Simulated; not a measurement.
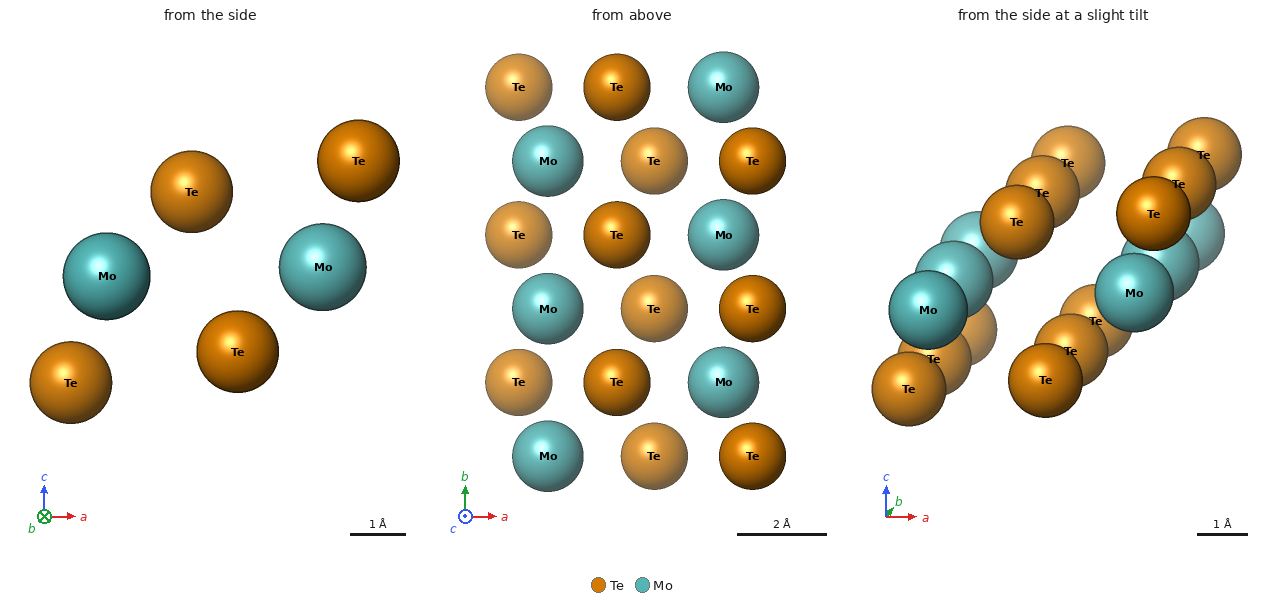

A spheres-only picture of a periodic slab, seen from the side, from above and from the side at a slight tilt. The surface normal points up in side views; the vacuum is left out. 1×3 cells are drawn in the plane, with atoms at the edges repeated.

The cell holds 4 Te, 2 Mo.

> Which species face the vacuum on either side?

The top face ends in Te, the bottom face in Te. The two faces are alike.

> How thick is it?

About 4.1 Å from the lowest to the highest atom.

The initial geometry was a structure listed in the Materials Project. It was relaxed at fixed volume with DFT LDA, scalar-relativistic, plane waves, PAW.

Time and hardware: a run of the LDA fixed-volume relaxation behind this took 3.1 min on 2 threads of Arm Neoverse V2. Shared host; development build.
